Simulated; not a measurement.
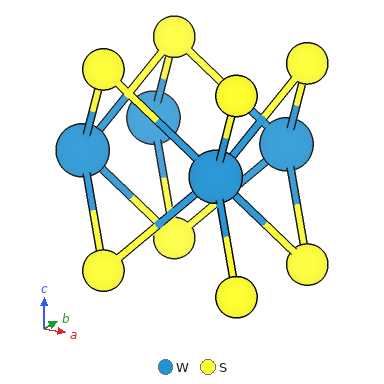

System: WS₂, space group P-6m2 (No. 187). The picture shows the slab (repeated in the plane, vacuum cut away).

Input of the run:
```
crystal:
  lattice:
    - [3.1697138094, 0.0, 0.0]
    - [-1.5848569047, 2.7450526817, 0.0]
    - [0.0, 0.0, 16.9263324982]
  atoms:
    - { symbol: W, position: [0.3333333333, 0.6666666667, 0.0] }
    - { symbol: S, position: [0.6666666667, 0.3333333333, 0.9076850002] }
    - { symbol: S, position: [0.6666666667, 0.3333333333, 0.0923149998] }
kpoints:
  mp_grid: { grid: [9, 9, 2] }
hamiltonian:
  xc: r2scan
scf:
  occupations: { method: fixed }
dielectric: {}
```

Launched with:
```bash
dft run input.yaml --threads 2 --pin off --max-ram 2211MiB --backend cpu --events-out ev --progress --plain --runs-dir out
```

How it was computed, with an electronic-structure code: Born effective charges by linear response at the zone centre, in units of the proton charge, Cartesian axes of the given cell; DFT, r2SCAN, plane waves, PAW. Level: r2SCAN, no spin polarisation.

```tsv
setting	value
periodic directions	3
potentials	PAW
wave cutoff	500 eV
k mesh	9×9×2
```

What does the calculation give for the mean Born effective charge of each atom? The cases: W; S 1; S 2.

The largest in size is that of W, −0.29 e, and the charges add up to 0.00 e. W is the most anisotropic: its diagonal components run from −0.41 to −0.06 e. The Born charge xx, in e, is −0.410 for W, 0.205 for S 1 and 0.205 for S 2. The Born charge zz, in e, is −0.058 for W, 0.029 for S 1 and 0.029 for S 2.

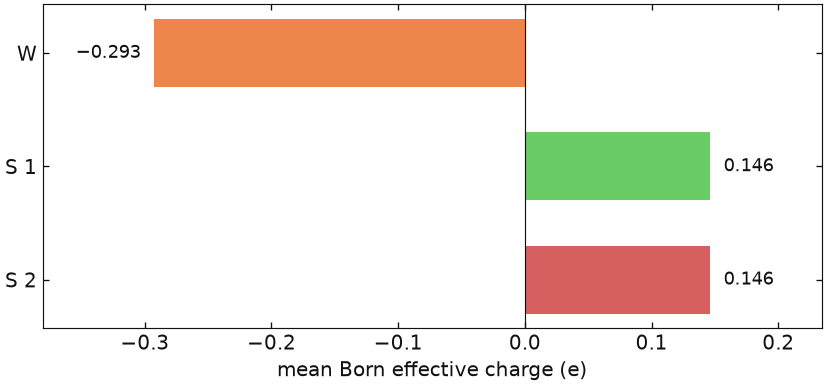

Cost: the run behind this (3 atoms in its input) needed 66 s of wall time on 2 threads of Intel Xeon 6975P-C (Granite Rapids), with a peak memory of 1.8 GiB. The host was shared with other jobs. The program was a development build.
